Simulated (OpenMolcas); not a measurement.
Multiconfigurational calculation, with input and output: Fe³⁺

- system: Fe³⁺, among 6 point charges of −1.6 e at 2 Å, octahedron (Oh), whose field is part of the energies.
- method: state-averaged SS-CASPT2, IPEA shift 0.25, imaginary shift 0.1 hartree, closed shells 3s 3p correlated, active space 5 electrons in the shell 3d, basis ANO-RCC-VDZP, DKH2 scalar Hamiltonian, spin-orbit coupling by RASSI with atomic mean-field integrals (OpenMolcas)

**Input**
```
&GATEWAY
Coord
1

Fe 0.0 0.0 0.0
Basis=ANO-RCC-VDZP
Group=XYZ
NoMove
AngMom=0.0 0.0 0.0
AMFI
XField
3 Angstrom 0
2.000000 0.000000 0.000000 -1.600000
0.000000 2.000000 0.000000 -1.600000
0.000000 0.000000 2.000000 -1.600000
&SEWARD
&RASSCF
FileOrb=start.orb
Symmetry=1
Spin=6
nActEl=5 0 0
Inactive=3 6
Ras2=5 0
CIRoot=1 1 1
SDav=1
CIMx=300
Iter=120 100
PrWF=0.3
OrbListing=Nothing
MaxOrb=0
>>> COPY $Project.JobIph JOB001
&RASSCF
FileOrb=start.orb
Symmetry=1
Spin=4
nActEl=5 0 0
Inactive=3 6
Ras2=5 0
CIRoot=24 24 1
SDav=24
CIMx=300
Iter=120 100
PrWF=0.3
OrbListing=Nothing
MaxOrb=0
>>> COPY $Project.JobIph JOB002
&RASSCF
FileOrb=start.orb
Symmetry=1
Spin=2
nActEl=5 0 0
Inactive=3 6
Ras2=5 0
CIRoot=75 75 1
SDav=75
CIMx=300
Iter=120 100
PrWF=0.3
OrbListing=Nothing
MaxOrb=0
>>> COPY $Project.JobIph JOB003
&RASSI
NrOfJobIphs=3 1 24 75
1
1 2 3 4 5 6 7 8 9 10 11 12 13 14 15 16 17 18 19 20 21 22 23 24
1 2 3 4 5 6 7 8 9 10 11 12 13 14 15 16 17 18 19 20 21 22 23 24 25 26 27
28 29 30 31 32 33 34 35 36 37 38 39 40 41 42 43 44 45 46 47 48 49 50 51
52 53 54 55 56 57 58 59 60 61 62 63 64 65 66 67 68 69 70 71 72 73 74 75
IphNames
JOB001
JOB002
JOB003
EJob
SpinOrbit
DIPRint=1.0
SOCoupling=1000.0
Subsets=2
Property=9
'ANGMOM' 1 'ANGMOM' 2 'ANGMOM' 3 'MLTPL  1' 1 'MLTPL  1' 2 'MLTPL  1' 3
'AMFI' 1 'AMFI' 2 'AMFI' 3
SOProperty=3
'ANGMOM' 1 'ANGMOM' 2 'ANGMOM' 3
>>> COPY JOB001 $Project.JobIph
&CASPT2
Multistate=1 1
Frozen=2 3
IPEA=0.25
Imaginary=0.1
MaxIter=60
WThr=0.0 0.3 0.05
PrWF=0.5
NoMix
>>> COPY JOB002 $Project.JobIph
&CASPT2
Multistate=24 1 2 3 4 5 6 7 8 9 10 11 12 13 14 15 16 17 18 19 20 21 22
23 24
NoMult
Frozen=2 3
IPEA=0.25
Imaginary=0.1
MaxIter=60
WThr=0.0 0.3 0.05
PrWF=0.5
NoMix
>>> COPY JOB003 $Project.JobIph
&CASPT2
Multistate=75 1 2 3 4 5 6 7 8 9 10 11 12 13 14 15 16 17 18 19 20 21 22
23 24 25 26 27 28 29 30 31 32 33 34 35 36 37 38 39 40 41 42 43 44 45 46
47 48 49 50 51 52 53 54 55 56 57 58 59 60 61 62 63 64 65 66 67 68 69 70
71 72 73 74 75
NoMult
Frozen=2 3
IPEA=0.25
Imaginary=0.1
MaxIter=60
WThr=0.0 0.3 0.05
PrWF=0.5
NoMix
```

The file start.orb holds starting orbitals from an earlier step. A driver script formed the levels outside the program, from RASSI's spin-orbit matrix and the CASPT2 energies (for multi-state variants, the effective Hamiltonian), averaged over the components of each term or state. The log and the time are those of the CASPT2 step.

Run as:
```bash
OMP_NUM_THREADS=1 MOLCAS_MEM=1689 MOLCAS_PROJECT=a pymolcas a.inp > a.log  # once for each step of the input, in one work folder
```

**Log (extracts)**
```
--- CASPT2 ---
Orbital specifications:
      -----------------------

      Symmetry species                           1   2
                                                ag  au
      Frozen orbitals                            2   3
      Inactive orbitals                          1   3
      Active orbitals                            5   0
      Secondary orbitals                         7  13
      Deleted orbitals                           0   0
      Number of basis functions                 15  19
Type of calculation                        SS-CASPT2
      Fock operator                              state-specific
      IPEA shift                                 0.25
      Real shift                                 0.00
      Imaginary shift                            0.10
      The input orbitals will be transformed to quasi-canonical
Reference energy:       -1277.0995523430
      E2 (Non-variational):      -0.2633046849
      Shift correction:          -0.0000735208
      E2 (Variational):          -0.2633782057
      Total energy:           -1277.3629305487
      Residual norm:              0.0000000550
      Reference weight:           0.96134
      Contributions to the CASPT2 correlation energy
      Active & Virtual Only:         -0.0517437968
      One Inactive Excited:          -0.1357718011
      Two Inactive Excited:          -0.0757890871
::    CASPT2 Root  1     Total energy:  -1277.36293055
--- CASPT2 ---
Orbital specifications:
      -----------------------

      Symmetry species                           1   2
                                                ag  au
      Frozen orbitals                            2   3
      Inactive orbitals                          1   3
      Active orbitals                            5   0
      Secondary orbitals                         7  13
      Deleted orbitals                           0   0
      Number of basis functions                 15  19
Type of calculation                        SS-CASPT2
      Fock operator                              state-specific
      IPEA shift                                 0.25
      Real shift                                 0.00
      Imaginary shift                            0.10
      The input orbitals will be transformed to quasi-canonical
Reference energy:       -1276.9337838115
      E2 (Non-variational):      -0.2758141385
      Shift correction:          -0.0000868155
      E2 (Variational):          -0.2759009540
      Total energy:           -1277.2096847654
      Residual norm:              0.0000006496
      Reference weight:           0.95832
      Contributions to the CASPT2 correlation energy
      Active & Virtual Only:         -0.0566367497
      One Inactive Excited:          -0.1422056996
      Two Inactive Excited:          -0.0769716892
Reference energy:       -1276.9337838115
      E2 (Non-variational):      -0.2758537389
      Shift correction:          -0.0000868357
      E2 (Variational):          -0.2759405746
      Total energy:           -1277.2097243861
      Residual norm:              0.0000006490
      Reference weight:           0.95831
      Contributions to the CASPT2 correlation energy
      Active & Virtual Only:         -0.0566495465
      One Inactive Excited:          -0.1422267267
      Two Inactive Excited:          -0.0769774656
::    CASPT2 Root  1     Total energy:  -1277.20968477
::    CASPT2 Root  2     Total energy:  -1277.20972439
::    CASPT2 Root  3     Total energy:  -1277.20892305
::    CASPT2 Root  4     Total energy:  -1277.20600458
::    CASPT2 Root  5     Total energy:  -1277.20599272
::    CASPT2 Root  6     Total energy:  -1277.20607150
::    CASPT2 Root  7     Total energy:  -1277.20461955
::    CASPT2 Root  8     Total energy:  -1277.20461110
::    CASPT2 Root  9     Total energy:  -1277.20356481
::    CASPT2 Root 10     Total energy:  -1277.18118039
::    CASPT2 Root 11     Total energy:  -1277.18146149
::    CASPT2 Root 12     Total energy:  -1277.18144936
::    CASPT2 Root 13     Total energy:  -1277.17535291
::    CASPT2 Root 14     Total energy:  -1277.17539761
::    CASPT2 Root 15     Total energy:  -1277.17535588
::    CASPT2 Root 16     Total energy:  -1277.17274319
::    CASPT2 Root 17     Total energy:  -1277.17267380
::    CASPT2 Root 18     Total energy:  -1277.10614715
::    CASPT2 Root 19     Total energy:  -1277.10627679
::    CASPT2 Root 20     Total energy:  -1277.10615425
::    CASPT2 Root 21     Total energy:  -1277.10070728
::    CASPT2 Root 22     Total energy:  -1277.10071586
::    CASPT2 Root 23     Total energy:  -1277.10066565
::    CASPT2 Root 24     Total energy:  -1277.10147388
--- CASPT2 ---
Orbital specifications:
      -----------------------

      Symmetry species                           1   2
                                                ag  au
      Frozen orbitals                            2   3
      Inactive orbitals                          1   3
      Active orbitals                            5   0
      Secondary orbitals                         7  13
      Deleted orbitals                           0   0
      Number of basis functions                 15  19
Type of calculation                        SS-CASPT2
      Fock operator                              state-specific
      IPEA shift                                 0.25
      Real shift                                 0.00
      Imaginary shift                            0.10
      The input orbitals will be transformed to quasi-canonical
Reference energy:       -1276.8625555285
      E2 (Non-variational):      -0.2754584483
      Shift correction:          -0.0000911389
      E2 (Variational):          -0.2755495872
      Total energy:           -1277.1381051158
      Residual norm:              0.0000002697
      Reference weight:           0.95806
      Contributions to the CASPT2 correlation energy
      Active & Virtual Only:         -0.0545631692
      One Inactive Excited:          -0.1509547788
      Two Inactive Excited:          -0.0699405003
Reference energy:       -1276.8625555285
      E2 (Non-variational):      -0.2754444904
      Shift correction:          -0.0000911318
      E2 (Variational):          -0.2755356222
      Total energy:           -1277.1380911507
      Residual norm:              0.0000002697
      Reference weight:           0.95806
      Contributions to the CASPT2 correlation energy
      Active & Virtual Only:         -0.0545614982
      One Inactive Excited:          -0.1509439803
      Two Inactive Excited:          -0.0699390118
::    CASPT2 Root  1     Total energy:  -1277.13810512
::    CASPT2 Root  2     Total energy:  -1277.13809115
::    CASPT2 Root  3     Total energy:  -1277.13810525
::    CASPT2 Root  4     Total energy:  -1277.13666777
::    CASPT2 Root  5     Total energy:  -1277.13511419
::    CASPT2 Root  6     Total energy:  -1277.13512495
::    CASPT2 Root  7     Total energy:  -1277.13472818
::    CASPT2 Root  8     Total energy:  -1277.13602756
::    CASPT2 Root  9     Total energy:  -1277.13525488
::    CASPT2 Root 10     Total energy:  -1277.13527015
::    CASPT2 Root 11     Total energy:  -1277.13320624
::    CASPT2 Root 12     Total energy:  -1277.13312635
::    CASPT2 Root 13     Total energy:  -1277.13104747
::    CASPT2 Root 14     Total energy:  -1277.12580375
::    CASPT2 Root 15     Total energy:  -1277.12560775
::    CASPT2 Root 16     Total energy:  -1277.12560029
::    CASPT2 Root 17     Total energy:  -1277.12056737
::    CASPT2 Root 18     Total energy:  -1277.12047810
::    CASPT2 Root 19     Total energy:  -1277.11274235
::    CASPT2 Root 20     Total energy:  -1277.11251885
::    CASPT2 Root 21     Total energy:  -1277.11274836
::    CASPT2 Root 22     Total energy:  -1277.10644048
::    CASPT2 Root 23     Total energy:  -1277.10508189
::    CASPT2 Root 24     Total energy:  -1277.10506503
::    CASPT2 Root 25     Total energy:  -1277.10436844
::    CASPT2 Root 26     Total energy:  -1277.08933531
::    CASPT2 Root 27     Total energy:  -1277.08935189
::    CASPT2 Root 28     Total energy:  -1277.08932987
::    CASPT2 Root 29     Total energy:  -1277.08679565
::    CASPT2 Root 30     Total energy:  -1277.08698334
```

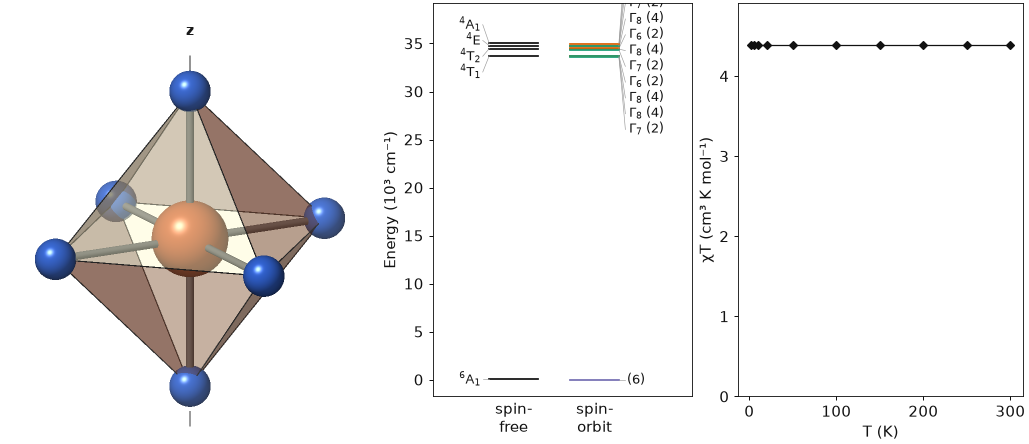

*Fe³⁺ (3d⁵) among 6 point charges of −1.6 e at 2 Å, arranged as: octahedron (Oh), with its levels and susceptibility. Labels give the representation in O, Td, D4 or D3 as the site allows (double group for half-integer spin) where it could be assigned and, in brackets, the degeneracy; spin-free states, where drawn, share the zero of the spin-orbit levels. Powder susceptibility by Van Vleck's formula.*

The ground level is 6-fold degenerate, 100 % from states of spin multiplicity 6. The next level lies at 33,600 cm⁻¹ (Γ₇). The lowest spin-free state is ⁶A₁, from the free-ion S term. χT is 4.39 cm³ K mol⁻¹ at 2 K and 4.39 at 300 K, an effective moment of 5.92 μB.

**Results in brief**

- outcome: converged
- energy of the lowest spin-free term: −1277.36293 hartree
- energy of the lowest spin-orbit level: −1277.36308 hartree
- CASPT2 correlation energy: −0.2634 hartree
- largest spread among components of a term: 175.9 cm⁻¹
- lowest reference weight: 0.950
- hardware: 1 CPU thread, shared host
- wall time: 6.6 s

**Notes**

The components of ⁴T1, which symmetry makes degenerate, are split by 176 cm⁻¹ in CASPT2, and those of 8 more by over 50 cm⁻¹. This is an artefact; the levels of such states rest on averages and are uncertain by about as much. To bear in mind: point charges lack covalency, field too small at true ligand charges; small active space favours high spin, ground spin may be wrong.
